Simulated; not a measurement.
# Ga2S3 (Imm2): G0W0 under other settings

A base run on Ga2S3 (Imm2), then changed inputs.

Calculated with an electronic-structure code; G0W0 on LDA, plane waves, PAW; PAW set soft_1.

## (1) The starting structure

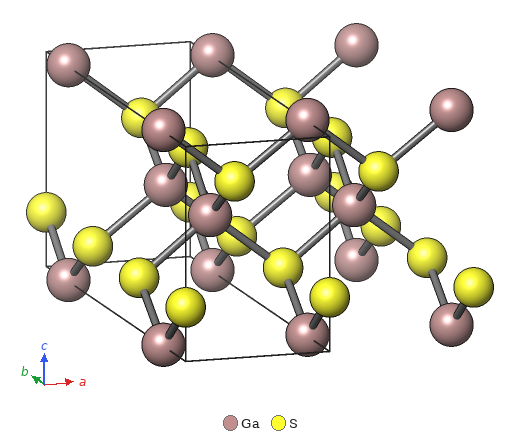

The starting structure, seen slightly off an axis (gallium pink, sulfur yellow). 2×1×1 cells are drawn. This picture shows the conventional cell, with its axes. Some periodic images of atoms are drawn too.

Coordinates:

```cif
data_structure
_symmetry_space_group_name_H-M 'Imm2'
_symmetry_Int_Tables_number 44
_cell_length_a 3.6727
_cell_length_b 11.1412
_cell_length_c 5.3461
_cell_angle_alpha 90.000
_cell_angle_beta 90.000
_cell_angle_gamma 90.000
_cell_volume 218.75
loop_
_atom_site_label
_atom_site_type_symbol
_atom_site_symmetry_multiplicity
_atom_site_Wyckoff_symbol
_atom_site_fract_x
_atom_site_fract_y
_atom_site_fract_z
_atom_site_occupancy
Ga1 Ga 4 d 0.00000 0.15906 0.00737 1
S1 S 4 d 0.50000 0.16575 0.74172 1
S2 S 2 a 0.00000 0.00000 0.25182 1
```

The cell and positions are those that the Materials Project relaxed with its own functionals (PBE, PBE+U or r2SCAN), kept fixed.

## (2) The base run: 4×4×4 mesh, 248 empty bands, screening to 100 eV, PAW set soft_1 files

Now the one-shot GW correction: screening in the RPA, then the self-energy of the levels asked for. This step takes PAW set soft_1 files.

input.yaml

```yaml
crystal:
  lattice:
    - [-1.83633776, 5.57061928, 2.67305246]
    - [1.83633776, -5.57061928, 2.67305246]
    - [1.83633776, 5.57061928, -2.67305246]
  atoms:
    - { symbol: Ga, position: [0.16642079, 0.00736566, 0.15905513] }
    - { symbol: Ga, position: [0.84831053, 0.00736566, 0.84094487] }
    - { symbol: S, position: [0.90747666, 0.24172383, 0.66575283] }
    - { symbol: S, position: [0.575971, 0.24172383, 0.33424717] }
    - { symbol: S, position: [0.25182003, 0.25182003, 0.0] }
kpoints:
  mp_grid: { grid: [4, 4, 4] }
hamiltonian:
  xc: lda
  pseudopotentials: { kind: paw, paw: { folder: soft_1 }, xc_functional: pbe }
scf:
  occupations: { method: fixed }
gw:
  n_empty_bands: 248
  ecut_chi: 100
  qp_bands: [v2, c2]
  qp_kpoints: band_edges
  screening: { model: contour_deformation }
```

On the command line:

```
$ dft run input.yaml --threads 2 --pin off --max-ram 92160MiB --backend cuda --events-out ev --progress --plain --runs-dir out --devices 1 --max-vram 13GiB
```

Numbers of over 12 decimals in the logs are rounded to 6 here.

Output:

```text
GPUs: using 1 of 1 available (devices: 1).
Engine: dft, x86_64-unknown-linux-gnu
Pseudopotentials: kind: paw
Pseudopotential: Ga, paw, valence charge 13, recommended cutoff 420 eV (normal), soft_1/Ga.paw
Pseudopotential: S, paw, valence charge 6, recommended cutoff 420 eV (normal), soft_1/S.paw
Functional definition: SPW92
  exchange = slater_x
  correlation = pw_c
device memory: the entry about to start is reckoned to put 1.3 GiB on a device that reports 50.0 GiB free (of which the cap on the GPU budget leaves the run 13.0 GiB)
GPU FFT provider: cuFFT
GPU libraries: cuBLAS 13.8.2, cuFFT 12.4.0, cuSOLVER 12.3.4
Crystal: 5 atoms, lattice volume = 109.376 Å³
Basis set: ecut = 420 eV, 2133 PW (Γ)
Bands: 27, of which v1, the nominal top of the filled ones, is band 22 counted from 1 (21 counted from 0)
Symmetry: 4 space group operations
Space group: Imm2 (ITA 44), of the structure as read, at distance tolerance 4.8e-5 Å
k-points: 18 of 64 (time reversal used)
Non-local potential: Ga, projectors of the file, l = 0: 2, l = 1: 2, l = 2: 3, l = 3: 1
Non-local potential: S, projectors of the file, l = 0: 2, l = 1: 2, l = 2: 1
PAW form: soft (Blöchl's): semilocal exchange-correlation on the pseudo side does not see the compensation charge
PAW frozen core: Ga, regenerated for the run's functional, and the local potential with it (the file was generated under x = pbe(κ = 0.804, μ = 0.219515), c = pbe(β = 0.066725))
PAW frozen core: S, regenerated for the run's functional, and the local potential with it (the file was generated under x = pbe(κ = 0.804, μ = 0.219515), c = pbe(β = 0.066725))
PAW one-centre angular grid: Ga, 590 points (default); XC on 64 Gauss nodes
PAW one-centre angular grid: S, 110 points (default); XC on 64 Gauss nodes
Initial density: superposition of atomic densities (chi_scale 0.1, normalization cell, long waves kept (reshape's long-wave potential 0.05 eV rms))
Initial wavefunctions: pseudopotential atomic-orbital guess
GPU buffer pool allocated for 91125 grid points (all kernels)
GPU transforms: local potential and band sums: pruned to the plane-wave sphere, on 45×45×45
Functional: x = slater, c = lda
SCF iter   1: F=—  HF=-10026.405314 eV  |F-HF|=—  |Δ(HF+E_count)|=         —  Δρ=4.82e-2  dr2=1.66e0  ethr=3.10e-3  ⟨swp⟩=5.0  Hψ=1962  notcnv=0  defer=51
preconditioner: auto → Resta (q_TF=auto, 2.344 Å⁻¹)  ε∞=3.7  [insulator: Δε(μ)=1.680 eV  Ē_g=14.274 eV  n_scr=20 (ndim 8)  ℏωp=23.6 eV  f_vac=0.000  ε∞_Penn≈3.7]
SCF iter   2: F=—  HF=-10025.981974 eV  |F-HF|=—  |Δ(HF+E_count)|=   4.23e-1  Δρ=2.24e-2  dr2=4.01e-1  ethr=3.10e-3  ⟨swp⟩=3.0  Hψ=1063  notcnv=0  defer=52
SCF iter   3: F=—  HF=-10025.840784 eV  |F-HF|=—  |Δ(HF+E_count)|=   1.41e-1  Δρ=5.98e-3  dr2=3.20e-2  ethr=9.11e-4  ⟨swp⟩=2.2  Hψ=915  notcnv=0  defer=52
[...]
E_band       = -200.734203
  E_kinetic    = 540.528212
  E_local      = -4060.316118  (includes V_loc(G=0)·N_el)
  E_nonlocal   = -73.004626
  E_hartree    = 2304.887803
  E_xc         = -388.845057
  E_vxc        = -359.366366  (∫ρ·V_xc dr)
  E_paw        = -5566.016089  (= ΣΔE_a)
  E_vpaw       = -858.349661  (= ΣTr[D̂ρ^β])
  E_aug_tail   = -0.000422  (compensation charges beyond the density's cutoff)
  E_ewald      = -2786.967918
  E_core_change = 3.916556  (= ΣΔE_core)
  E_smearing   = -0.000000  (= −TS)
  E_closure    = 0.000000  (closes the sum)
  Σ components = -10025.817659   (vs F -10025.817659, Δ=0.00e0)
--- Band table (eV; the first three rows and the last of 18) ---
  k-point 0: bands = [... 18 lower, 3.2905, 4.4218, 4.4980, 5.3788, 6.7587, 7.9377, 9.4786, 10.5210, ... 1 higher]
  k-point 1: bands = [... 18 lower, 2.5363, 3.6329, 3.9167, 4.3308, 8.1935, 9.1559, 9.4922, 9.7085, ... 1 higher]
  k-point 2: bands = [... 18 lower, 2.9359, 2.9545, 3.3958, 3.6351, 7.7277, 7.8402, 8.6865, 9.3800, ... 1 higher]
  k-point 17: bands = [... 18 lower, 3.2690, 3.4788, 3.5553, 5.5098, 7.5066, 7.7481, 7.8126, 10.2466, ... 1 higher]
--- G₀W₀: contour deformation, 7 samples at zero and on the imaginary axis and 1 off it, 64 q-points, 248 empty bands' worth ---
  eigenvalues of the whole cell's RPA ε∞ on this k-mesh (on a slab, of 1 + 4πα/V) = 5.9395, 6.1795, 7.2845; static W/v taken at q = 0 is 0.150572
  gw.qp_kpoints: band_edges: 10 of 18 stored k-points solved, in 1 pass; an edge of the gap read off the rows below is read off those points alone
    valence top: of the k-points left out ik 3 came nearest to being solved in a further pass, in band 22 (counted from 1, as in the quasiparticle table): it holds the edge there only if its correction is more favourable than any solved in that band by at least 0.898 eV; those differ by 0.020 eV
    conduction bottom: of the k-points left out ik 3 came nearest to being solved in a further pass, in band 23 (counted from 1, as in the quasiparticle table): it holds the edge there only if its correction is more favourable than any solved in that band by at least 0.788 eV; those differ by 0.322 eV
    ik  band        ε_KS         Σx   Σc(E_QP)       V_xc       Z   E_QP_lin       E_QP  E_QP is
     0    21      4.4980   -19.0445     1.9889   -16.5473  0.7529     3.9852     3.9897  root
     0    22      5.3788   -18.6890     2.3570   -15.7460  0.7428     4.7859     4.7928  root
     0    23      6.7587   -10.2393    -3.7738   -14.8055  0.7835     7.5606     7.5511  root
     0    24      7.9377    -8.1776    -4.2387   -13.1679  0.7841     8.6997     8.6893  root
     2    21      3.3958   -17.9781     2.5614   -14.8254  0.7381     2.7963     2.8045  root
     2    22      3.6351   -17.5981     2.6344   -14.3577  0.7275     3.0170     3.0292  root
     2    23      7.7277    -6.7332    -3.7944   -11.0600  0.7982     8.2643     8.2601  root
     2    24      7.8402    -9.0843    -3.9639   -13.8655  0.7815     8.6692     8.6575  root
[...]
17    21      3.5553   -19.2705     2.1360   -16.6294  0.7558     3.0457     3.0502  root
    17    22      5.5098   -18.8299     2.3881   -15.8507  0.7427     4.9116     4.9187  root
    17    23      7.5066    -7.2647    -4.0029   -11.8986  0.7934     8.1441     8.1376  root
    17    24      7.7481   -10.5675    -4.1878   -15.6530  0.7717     8.6614     8.6457  root
[key lines of the parts left out:]
SCF converged after 9 iterations
Free energy (F): -10025.817659 eV
Fermi energy:    5.509839 eV
```

Wall time 22 s (1 × NVIDIA H100 80GB HBM3 (shared by 6 runs) with 2 threads of AMD EPYC 7R13 (Zen 3), shared host); peak memory 1.4 GiB.

In the SCF lines HF is the Harris–Foulkes energy and dr2 the Hartree energy of the density residual, in eV; the loop may stop once dr2 is under the threshold and the program's other checks hold. Hψ counts applications of the Hamiltonian.

This step gave:

```yaml
bands_summed: 270
rpa_eps_infinity_on_this_mesh_eigenvalues: 5.940, 6.179, 7.284
plane_waves_in_the_screening_matrix: 239
q_points_in_the_mesh: 64
g0w0_gap_on_the_mesh: 2.632 eV
k_of_the_valence_top: -0.5, -0.5, -0.5
k_of_the_conduction_bottom: 0, 0, 0
starting_gap_on_the_mesh: 1.249 eV
z_at_the_valence_top: 0.7427
z_at_the_conduction_bottom: 0.7835
least_direct_g0w0_gap_on_the_computed_points: 2.758 eV
```

The gap on the mesh goes from 1.25 eV to 2.63 eV, a correction of +1.38 eV. Between the two edge states, bare exchange in place of the xc potential would open the gap by 7.55 eV, and correlation takes back 6.16 eV.

## (3) Variant: potentials

Other atomic data (norm-conserving) test the pseudisation: the cutoff goes from 420 to 1088.46 eV, with the same valence electrons.

This step: G0W0 on LDA, plane waves, norm-conserving pseudopotentials.

Changes to input.yaml since step 2:

```diff
@@ -15,3 +15,3 @@
   xc: lda
-  pseudopotentials: { kind: paw, paw: { folder: soft_1 }, xc_functional: pbe }
+  pseudopotentials: { kind: nc }
 scf:
```

Output:

```text
GPUs: using 1 of 1 available (devices: 1).
[...]
GPU FFT provider: cuFFT
GPU libraries: cuBLAS 13.8.2, cuFFT 12.4.0, cuSOLVER 12.3.4
Crystal: 5 atoms, lattice volume = 109.376 Å³
Basis set: ecut = 1088.45545 eV, 8947 PW (Γ)
Bands: 27, of which v1, the nominal top of the filled ones, is band 22 counted from 1 (21 counted from 0)
[... 1 set-up line as in the run before ...]
[...]
k-points: 18 of 64 (time reversal used)
[...]
GPU buffer pool allocated for 373248 grid points (all kernels)
[...]
SCF iter   1: F=—  HF=-5062.365286 eV  |F-HF|=—  |Δ(HF+E_count)|=         —  Δρ=3.49e-2  dr2=1.27e0  ethr=3.10e-3  ⟨swp⟩=5.0  Hψ=1916  notcnv=0  defer=45
[...]
SCF iter   9: F=-5061.945286 eV  HF=-5061.945286 eV  |F-HF|=4.90e-9  |Δ(HF+E_count)|=   3.99e-8  Δρ=2.52e-6  dr2=9.05e-9  ethr=2.27e-10  ⟨swp⟩=11.7  Hψ=2254  notcnv=0
SCF 1 converged in 9 iterations: F = -5061.945286 eV  dr2 = 9.05e-9
[...]
0    21      4.9065   -19.0803     1.9987   -16.5859  0.7531     4.4065     4.4108  root
     0    22      5.7907   -18.7178     2.3640   -15.7807  0.7430     5.2111     5.2177  root
     0    23      7.1753   -10.3128    -3.7585   -14.8910  0.7835     8.0053     7.9950  root
     0    24      8.3582    -8.2121    -4.2344   -13.2144  0.7841     9.1370     9.1260  root
     2    21      3.8117   -17.9928     2.5671   -14.8468  0.7382     3.2251     3.2329  root
     2    22      4.0483   -17.6126     2.6392   -14.3774  0.7277     3.4405     3.4523  root
     2    23      8.1463    -6.7437    -3.7947   -11.0731  0.7982     8.6852     8.6810  root
     2    24      8.2500    -9.1247    -3.9547   -13.9240  0.7815     9.1072     9.0946  root
[...]
17    21      3.9710   -19.2971     2.1443   -16.6597  0.7558     3.4736     3.4778  root
    17    22      5.9217   -18.8600     2.3954   -15.8869  0.7428     5.3373     5.3440  root
    17    23      7.9271    -7.2824    -4.0008   -11.9211  0.7934     8.5717     8.5651  root
    17    24      8.1644   -10.6386    -4.1735   -15.7392  0.7718     9.1083     9.0914  root
[key lines of the parts left out:]
SCF converged after 9 iterations
Free energy (F): -5061.945286 eV
Fermi energy:    5.921705 eV
```

Elapsed: 64 s, on 1 × NVIDIA H100 80GB HBM3 (shared by 6 runs) with 2 threads; peak memory 2 GiB; 1.7 min of CPU time.

The G0W0 gap on the mesh is 2.651 eV.

Against the base:

```
setting            base          variant
  files  PAW set soft_1  norm-conserving
```

```csv
quantity,variant,base
starting gap on the mesh,1.254,1.249
G0W0 gap on the mesh,2.651,2.632
least direct G0W0 gap on the computed points,2.777,2.758
Z at the valence top,0.743,0.743
Z at the conduction bottom,0.784,0.783
```

## (4) Variant: potentials

This step: G0W0 on LDA, plane waves, PAW.

Changes to input.yaml since step 3:

```diff
@@ -15,3 +15,3 @@
   xc: lda
-  pseudopotentials: { kind: nc }
+  pseudopotentials: { kind: paw, source: dft }
 scf:
```

Output:

```text
GPUs: using 1 of 1 available (devices: 1).
[...]
GPU FFT provider: cuFFT
GPU libraries: cuBLAS 13.8.2, cuFFT 12.4.0, cuSOLVER 12.3.4
Crystal: 5 atoms, lattice volume = 109.376 Å³
Basis set: ecut = 1020 eV, 8093 PW (Γ)
Bands: 36, of which v1, the nominal top of the filled ones, is band 30 counted from 1 (29 counted from 0)
[... 1 set-up line as in the run before ...]
[...]
k-points: 18 of 64 (time reversal used)
[...]
GPU buffer pool allocated for 512000 grid points (all kernels)
[...]
SCF iter   1: F=—  HF=-19288.318233 eV  |F-HF|=—  |Δ(HF+E_count)|=         —  Δρ=4.88e-2  dr2=1.86e0  ethr=3.10e-3  ⟨swp⟩=6.0  Hψ=2386  notcnv=0  defer=61
[...]
SCF iter   9: F=-19287.687270 eV  HF=-19287.687270 eV  |F-HF|=5.53e-9  |Δ(HF+E_count)|=   3.62e-8  Δρ=3.19e-6  dr2=1.09e-8  ethr=1.67e-10  ⟨swp⟩=14.9  Hψ=3781  notcnv=0
SCF 1 converged in 9 iterations: F = -19287.687270 eV  dr2 = 1.09e-8
[...]
0    29      5.1112   -19.0513     2.0022   -16.5567  0.7531     4.6146     4.6188  root
     0    30      5.9925   -18.6926     2.3680   -15.7514  0.7430     5.4128     5.4193  root
     0    31      7.3713   -10.2764    -3.7654   -14.8422  0.7835     8.1813     8.1717  root
     0    32      8.5506    -8.1932    -4.2370   -13.1876  0.7841     9.3185     9.3080  root
     2    29      4.0104   -17.9796     2.5696   -14.8287  0.7383     3.4214     3.4291  root
     2    30      4.2489   -17.5992     2.6415   -14.3606  0.7278     3.6403     3.6518  root
     2    31      8.3414    -6.7409    -3.7937   -11.0683  0.7982     8.8794     8.8751  root
     2    32      8.4506    -9.1019    -3.9603   -13.8893  0.7815     9.2895     9.2776  root
[...]
17    29      4.1692   -19.2776     2.1494   -16.6389  0.7559     3.6757     3.6799  root
    17    30      6.1235   -18.8338     2.3992   -15.8564  0.7428     5.5386     5.5453  root
    17    31      8.1203    -7.2821    -4.0028   -11.9191  0.7934     8.7610     8.7545  root
    17    32      8.3605   -10.5994    -4.1804   -15.6876  0.7718     9.2840     9.2682  root
[key lines of the parts left out:]
SCF converged after 9 iterations
Free energy (F): -19287.687270 eV
Fermi energy:    6.123517 eV
```

Wall time 52 s (1 × NVIDIA H100 80GB HBM3 (shared by 6 runs) with 2 threads); peak memory 2.1 GiB.

The G0W0 gap on the mesh is 2.626 eV.

Against the base:

```csv
setting,base,variant
files,PAW set soft_1,hard PAW
```

| quantity | variant | base |
| --- | --- | --- |
| starting gap on the mesh | 1.248 | 1.249 |
| G0W0 gap on the mesh | 2.626 | 2.632 |
| least direct G0W0 gap on the computed points | 2.752 | 2.758 |
| Z at the valence top | 0.743 | 0.743 |
| Z at the conduction bottom | 0.784 | 0.783 |

## (5) Variant: frequency model

A plasmon pole stands in for the full frequency dependence of the screening; this run shows what that costs in accuracy.

This step: G0W0 on LDA, plane waves, PAW; PAW set soft_1.

Changes to input.yaml since step 4:

```diff
@@ -15,3 +15,3 @@
   xc: lda
-  pseudopotentials: { kind: paw, source: dft }
+  pseudopotentials: { kind: paw, paw: { folder: soft_1 }, xc_functional: pbe }
 scf:
@@ -23,2 +23,2 @@
   qp_kpoints: band_edges
-  screening: { model: contour_deformation }
+  screening: { model: godby_needs }
```

Output:

```text
GPUs: using 1 of 1 available (devices: 1).
[...]
GPU FFT provider: cuFFT
GPU libraries: cuBLAS 13.8.2, cuFFT 12.4.0, cuSOLVER 12.3.4
Crystal: 5 atoms, lattice volume = 109.376 Å³
Basis set: ecut = 420 eV, 2133 PW (Γ)
Bands: 27, of which v1, the nominal top of the filled ones, is band 22 counted from 1 (21 counted from 0)
[... 1 set-up line as in the run before ...]
[...]
k-points: 18 of 64 (time reversal used)
[...]
GPU buffer pool allocated for 91125 grid points (all kernels)
[...]
SCF iter   1: F=—  HF=-10026.405314 eV  |F-HF|=—  |Δ(HF+E_count)|=         —  Δρ=4.82e-2  dr2=1.66e0  ethr=3.10e-3  ⟨swp⟩=5.0  Hψ=1962  notcnv=0  defer=51
[...]
SCF iter   9: F=-10025.817659 eV  HF=-10025.817659 eV  |F-HF|=1.18e-8  |Δ(HF+E_count)|=   1.18e-7  Δρ=4.45e-6  dr2=3.27e-8  ethr=2.27e-10  ⟨swp⟩=10.6  Hψ=2349  notcnv=0
SCF 1 converged in 9 iterations: F = -10025.817659 eV  dr2 = 3.27e-8
[...]
0    21      4.4980   -19.0445     2.0064   -16.5473  0.7742     4.0057     4.0072  root
     0    22      5.3788   -18.6890     2.3607   -15.7460  0.7686     4.7940     4.7965  root
     0    23      6.7587   -10.2393    -3.7340   -14.8055  0.7982     7.5949     7.5909  root
     0    24      7.9377    -8.1776    -4.2039   -13.1679  0.8026     8.7284     8.7241  root
     2    21      3.3958   -17.9781     2.5447   -14.8254  0.7700     2.7835     2.7878  root
     2    22      3.6351   -17.5981     2.5848   -14.3577  0.7689     2.9746     2.9796  root
     2    23      7.7277    -6.7332    -3.7945   -11.0600  0.8132     8.2619     8.2600  root
     2    24      7.8402    -9.0843    -3.9214   -13.8655  0.7989     8.7048     8.7000  root
[...]
17    21      3.5553   -19.2705     2.1514   -16.6294  0.7760     3.0645     3.0656  root
    17    22      5.5098   -18.8299     2.3951   -15.8507  0.7680     4.9231     4.9257  root
    17    23      7.5066    -7.2647    -3.9900   -11.8986  0.8096     8.1533     8.1506  root
    17    24      7.7481   -10.5675    -4.1226   -15.6530  0.7905     8.7163     8.7109  root
[key lines of the parts left out:]
SCF converged after 9 iterations
Free energy (F): -10025.817659 eV
Fermi energy:    5.509839 eV
```

It took 29 s on 1 × NVIDIA H100 80GB HBM3 (shared by 6 runs) with 2 threads; peak memory 1.6 GiB.

The G0W0 gap on the mesh is 2.665 eV.

Against the base:

```csv
setting,base,variant
frequency model,contour deformation,plasmon pole
```

```csv
quantity,variant,base
starting gap on the mesh,1.249,1.249
G0W0 gap on the mesh,2.665,2.632
least direct G0W0 gap on the computed points,2.794,2.758
Z at the valence top,0.768,0.743
Z at the conduction bottom,0.798,0.783
```

## (6) Results

```
base            : 2.63 eV, 22 s
potentials      : 2.65 eV, 64 s
potentials      : 2.63 eV, 52 s
frequency model : 2.67 eV, 29 s
```

In words: Potentials: the gap moves by +0.02 eV and the time by a factor of 2.9 (the plane-wave cutoff goes from 420 to 1088.46 eV). Potentials: the gap moves by −0.01 eV and the time by a factor of 2.4 (the plane-wave cutoff goes from 420 to 1020 eV). Frequency model: the gap moves by +0.03 eV. All runs here use a coarse mesh and modest cutoffs; they test settings and are not final values. The many-body steps are scalar-relativistic: spin-orbit coupling is not in them.

[Paths, hosts, dates, memory and timing lines, banners, echoed tables and standing remarks are left out of the program output.]

[Logs are printed without paths, hosts, clocks, repeated set-up lines and the standing remarks that a program may print on its own settings, such as how far it seeks lower states.]

[Runs of the session that timed out or met a known fault of the program may be left out.]

[Cells called generated may have been cut or substituted from an entry of the Crystallography Open Database or the Materials Project.]

[Hosts, paths, dates, database ids (printed as entryN), source tags and the programs' standing remarks are cut or masked in the printed files.]
